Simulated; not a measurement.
## Bands by layer and vacuum level of the (110) face of CSO (12-atom slab)

Wanted: the bands by layer, the work function or ionisation potential, and valence spectra of the (110) face of CSO (12-atom slab).

Main program and level: unnamed code; DFT, LDA, plane-wave PAW, default files, scalar-relativistic.

## (1) The starting structure

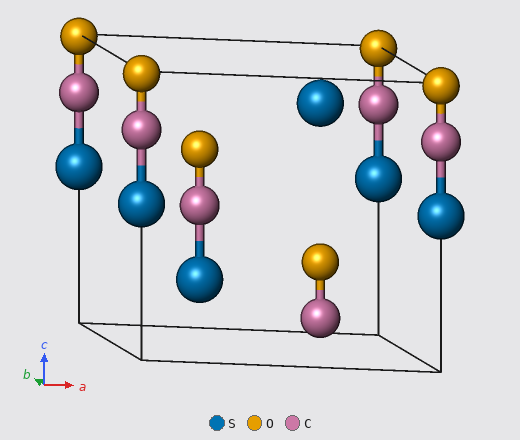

The starting structure, seen slightly off an axis (sulfur blue, oxygen orange, carbon pink). This picture shows the conventional cell, with its axes. Bonds to atoms that aren't drawn are left out. Some periodic images of atoms are drawn too.

## (2) The crystal that the slab is cut from

The crystal itself, as given and without relaxation, is the reference for what the surface changes.

Input file input.yaml:

```yaml
crystal:
  lattice:
    - [3.2939890256, 1.9017854506, 2.0235195782]
    - [-3.2939890256, 1.9017854506, 2.0235195782]
    - [0.0, -3.8035709013, 2.0235195782]
  atoms:
    - { symbol: S, position: [0.541004, 0.541004, 0.541004] }
    - { symbol: O, position: [0.991493, 0.991493, 0.991493] }
    - { symbol: C, position: [0.797703, 0.797703, 0.797703] }
kpoints:
  mp_grid: { grid: [8, 8, 8] }
scf:
  occupations: { method: fermi_dirac, width: 0.02 }
  n_extra_bands: 12
hamiltonian:
  xc: lda
  pseudopotentials: { kind: paw }
output:
  forces: true
  stress: true
  efg: { contact_densities: true }
  dos:
    projected: true
    de: 0.05
    e_range: [-30, 12]
    nscf_kmesh: { grid: [10, 10, 10] }
```

Started as:

```bash
$ dft run input.yaml --threads 4 --pin off --max-ram 8192MiB --backend cpu --events-out ev --progress --plain --runs-dir out
```

Numbers of over 12 decimals in the logs are rounded to 6 here.

The program printed:

```text
scf.n_extra_bands = 12 over 8 filled bands (N_el = 16.0): the run solves 20 bands
Engine: dft, x86_64-unknown-linux-gnu
Pseudopotentials: kind: paw
Pseudopotential: S, paw, valence charge 6, recommended cutoff 420 eV (normal), S.paw
Pseudopotential: O, paw, valence charge 6, recommended cutoff 420 eV (normal), O.paw
Pseudopotential: C, paw, valence charge 4, recommended cutoff 420 eV (normal), C.paw
Functional definition: SPW92
  exchange = slater_x
  correlation = pw_c
Crystal: 3 atoms, lattice volume = 76.058 Å³
Basis set: ecut = 420 eV, 1453 PW (Γ)
Bands: 20, of which v1, the nominal top of the filled ones, is band 8 counted from 1 (7 counted from 0)
Symmetry: 6 space group operations
Space group: R3m (ITA 160), of the structure as read, at distance tolerance 4.2e-5 Å
k-points: 65 of 512 (time reversal used)
Non-local potential: S, projectors of the file, l = 0: 2, l = 1: 2, l = 2: 2
Non-local potential: O, projectors of the file, l = 0: 2, l = 1: 2, l = 2: 1
Non-local potential: C, projectors of the file, l = 0: 2, l = 1: 2, l = 2: 1
PAW form: soft (Blöchl's): semilocal exchange-correlation on the pseudo side does not see the compensation charge
PAW frozen core: S, regenerated for the run's functional, and the local potential with it (the file was generated under x = pbe(κ = 0.804, μ = 0.219515), c = pbe(β = 0.066725))
PAW frozen core: O, regenerated for the run's functional, and the local potential with it (the file was generated under x = pbe(κ = 0.804, μ = 0.219515), c = pbe(β = 0.066725))
PAW frozen core: C, regenerated for the run's functional, and the local potential with it (the file was generated under x = pbe(κ = 0.804, μ = 0.219515), c = pbe(β = 0.066725))
PAW one-centre angular grid: S, 110 points (default); XC on 64 Gauss nodes
PAW one-centre angular grid: O, 110 points (default); XC on 64 Gauss nodes
PAW one-centre angular grid: C, 110 points (default); XC on 64 Gauss nodes
Initial density: superposition of atomic densities (neutral atoms: chi_scale 0, normalization atom), corrected by the library's trained network
Initial wavefunctions: pseudopotential atomic-orbital guess
Functional: x = slater, c = lda
SCF iter   1: F=—  HF=-1666.191460 eV  |F-HF|=—  |Δ(HF+E_count)|=         —  Δρ=6.72e-3  dr2=4.42e-2  ethr=1.77e-3  ⟨swp⟩=6.3  Hψ=8048  notcnv=0  defer=38
preconditioner: auto → none  [insulator: Δε(μ)=4.795 eV  Ē_g=15.801 eV  σ=0.020 eV  W_gap=1.00  n_scr=12 (ndim 8)  ℏωp=15.9 eV  f_vac=0.211  D(μ)=0.00/eV (n_scr^D=0)  ε∞_Penn≈2.0]
SCF iter   2: F=—  HF=-1666.191693 eV  |F-HF|=—  |Δ(HF+E_count)|=   2.33e-4  Δρ=5.92e-3  dr2=4.07e-2  ethr=2.76e-4  ⟨swp⟩=3.0  Hψ=2707  notcnv=0  defer=373
SCF iter   3: F=—  HF=-1666.183251 eV  |F-HF|=—  |Δ(HF+E_count)|=   8.44e-3  Δρ=2.04e-3  dr2=2.25e-3  ethr=2.55e-4  ⟨swp⟩=2.6  Hψ=1550  notcnv=0  defer=375
SCF iter   4: F=—  HF=-1666.183102 eV  |F-HF|=—  |Δ(HF+E_count)|=   1.49e-4  Δρ=1.09e-3  dr2=9.91e-4  ethr=1.40e-5  ⟨swp⟩=2.0  Hψ=1805  notcnv=0  defer=375
SCF iter   5: F=—  HF=-1666.182879 eV  |F-HF|=—  |Δ(HF+E_count)|=   2.24e-4  Δρ=2.22e-4  dr2=2.99e-5  ethr=6.19e-6  ⟨swp⟩=2.5  Hψ=1428  notcnv=0  defer=375
SCF iter   6: F=—  HF=-1666.182878 eV  |F-HF|=—  |Δ(HF+E_count)|=   7.75e-7  Δρ=5.22e-5  dr2=1.08e-6  ethr=1.87e-7  ⟨swp⟩=1.4  Hψ=1029  notcnv=0  defer=375
SCF iter   7: F=-1666.182878 eV  HF=-1666.182878 eV  |F-HF|=9.66e-10  |Δ(HF+E_count)|=   2.62e-7  Δρ=1.27e-5  dr2=5.84e-8  ethr=6.25e-10  ⟨swp⟩=8.9  Hψ=7181  notcnv=0
SCF 1 converged in 7 iterations: F = -1666.182878 eV  dr2 = 5.84e-8
  greatest PAW one-centre occupation: 0.879 electrons in one spin orbital (limit 2), on the O atom at site 1 (counted from 0), in its partial waves of l = 0
NSCF: frozen V_eff on 116 k-points
SCF converged after 7 iterations
Free energy (F): -1666.182878 eV
Harris-Foulkes:  -1666.182878 eV  (|F-HF|=9.66e-10)
Internal energy: -1666.182878 eV  (E = F + TS)
E sigma→0 (E₀):  -1666.182878 eV
Fermi energy:    0.419055 eV
--- Per-component energies (eV) ---
  E_band       = -138.968254
  E_kinetic    = 363.488560
  E_local      = -1042.660800  (includes V_loc(G=0)·N_el)
  E_nonlocal   = 109.497703
  E_hartree    = 356.648524
  E_xc         = -210.726999
  E_vxc        = -232.737918  (∫ρ·V_xc dr)
  E_paw        = -807.738177  (= ΣΔE_a)
  E_vpaw       = -49.852731  (= ΣTr[D̂ρ^β])
  E_aug_tail   = 0.002494  (compensation charges beyond the density's cutoff)
  E_ewald      = -435.007134
  E_core_change = 0.312952  (= ΣΔE_core)
  E_smearing   = -0.000000  (= −TS)
  E_closure    = -0.000000  (closes the sum)
  Σ components = -1666.182878   (vs F -1666.182878, Δ=0.00e0)
--- Forces (eV/Å), atoms counted from 1 ---
  atom   1  S      0.00000000    -0.00000000     0.13082021
  atom   2  O     -0.00000000     0.00000000    -1.43634861
  atom   3  C      0.00000000    -0.00000000     1.30578185
  max |Σ_I F_I| component: 2.53e-4 eV/Å
--- Stress (GPa, compression-positive) ---
       -0.890326       0.000000      -0.000000
        0.000000      -0.890326       0.000000
        0.000000       0.000000      -5.156331
  P = ⅓ Tr σ = -2.3123 GPa (-23.123 kbar)
--- PAW observables at the nuclei: V_zz in 10²¹ V/m², potentials from the cell's mean, atoms counted from 1 ---
  atom   1  S  V_zz =   +15.456613   η = 0.0000   by run symmetry: allowed
            electrostatic potential = -1625.301102 V   contact ρ = 19606.942119 e/Å³
  atom   2  O  V_zz =    +3.516880   η = 0.0000   by run symmetry: allowed
            electrostatic potential = -612.523607 V   contact ρ = 2127.318989 e/Å³
  atom   3  C  V_zz =    -3.327725   η = 0.0000   by run symmetry: allowed
            electrostatic potential = -404.326329 V   contact ρ = 853.043192 e/Å³
--- Band table (eV; the first three rows and the last of 65) ---
  k-point 0: bands = [... 4 lower, -6.1204, -5.9893, -2.1124, -2.1124, 2.8899, 2.8899, 3.3243, 6.5295, ... 8 higher]
  k-point 1: bands = [... 4 lower, -6.1226, -6.0360, -2.1618, -2.0924, 2.9087, 2.9155, 3.6239, 6.5131, ... 8 higher]
  k-point 2: bands = [... 4 lower, -6.1276, -6.1223, -2.2755, -2.0435, 2.9545, 3.0961, 4.2952, 6.4775, ... 8 higher]
  k-point 64: bands = [... 4 lower, -6.4625, -6.4625, -2.4790, -2.4790, 3.6509, 3.6509, 5.4816, 7.3002, ... 8 higher]
```

Run time: 4.4 s. Hardware: 4 threads of Intel Xeon at 2.60GHz (Ice Lake), shared host; peak memory 0.51 GiB; 16 s of CPU time.

This step gave:

```
free energy                                    : -1666.1829 eV
Fermi energy                                   : 0.4191 eV
symmetry operations                            : 6
pressure                                       : -2.312 GPa
gap on the k-mesh                              : 4.775 eV
zero of energy                                 : valence-band maximum
share of occupied states in no projected shell : 0.01 of the occupied states in the window
```

Maxima picked by a test of local sharpness, so broad peaks and shoulders can be missing; peaks within 0.45 eV of a curve's cut are left out. Valence peaks, by row:

```
photon energy (eV)  binding energy (eV)  height (% of the maximum within 13 eV)  main shell  its share (%)
              40.8                20.81                                   8.526        O 2s          37.15
              40.8                13.26                                   9.556        C 2p          50.27
              40.8                6.107                                   32.79        O 2p          83.76
              40.8                4.307                                     100        O 2p          69.78
              40.8                0.207                                   68.79        O 2p          70.88
               150                20.81                                   16.93        O 2s          74.56
               150                13.26                                   13.72        S 3s          51.62
               150                6.157                                    34.6        O 2p          51.73
               150                4.257                                   73.76        O 2p          61.98
               150                0.207                                     100        S 3p           66.2
              1487                20.81                                    32.2        O 2s          87.97
              1487                13.26                                   44.36        S 3s          83.52
              1487                6.157                                   46.25        O 2s          48.26
              1487                4.207                                   63.43        S 3s          45.92
              1487                0.207                                     100        S 3p          90.85
              8048                20.81                                    43.9        O 2s          89.61
              8048                13.26                                   107.6        S 3s          93.03
              8048                6.157                                    74.7        S 3s          50.48
              8048                4.207                                     100        S 3s           78.7
              8048                0.207                                   62.45        S 3p          94.11
```

The spectra weight each projected shell by its atomic cross section (Dirac–Hartree–Slater) and angular factor, for unpolarised light with the analyser at 45° from the beam. Broadening, on top of any smearing of the DOS itself: a Gaussian of 0.15 eV and a Lorentzian of 0.05 eV plus 0.05 times the binding energy (full widths), Fermi edge at 77 K. Curves are cut 10 eV under the photon energy, above any shell that the free atom's threshold puts out of reach, or at the lower edge of the window: 22.4 eV at 40.8 eV, 22.4 eV at 150 eV, 22.4 eV at 1486.7 eV and 22.4 eV at 8047.8 eV. Dipole terms alone, which is rough above 3 keV; no background, satellites or final-state effects.

Share of each shell in the spectrum's area (%), by photon energy:

```
shell  40.8 eV  150 eV  1486.7 eV  8047.8 eV
 S 3s      2.8     8.7       33.1       57.8
 S 3p      5.7    23.9       23.7        9.9
 O 2s      5.0    18.3       29.7       26.7
 O 2p     63.0    37.5        7.0        1.3
 C 2s      4.1     6.1        5.8        4.2
 C 2p     19.4     5.6        0.7        0.1
```

(Part 1 of 4 ends here.)

[Logs are printed without paths, hosts, clocks, repeated set-up lines and the standing remarks that a program may print on its own settings, such as how far it seeks lower states.]

[Hosts, paths, dates, database ids (printed as entryN), source tags and the programs' standing remarks are cut or masked in the printed files.]

[Maps of the electrostatic potential energy from the program leave out the sawtooth potential of an applied field or a dipole correction, so their vacuum need not be flat; work functions include it.]
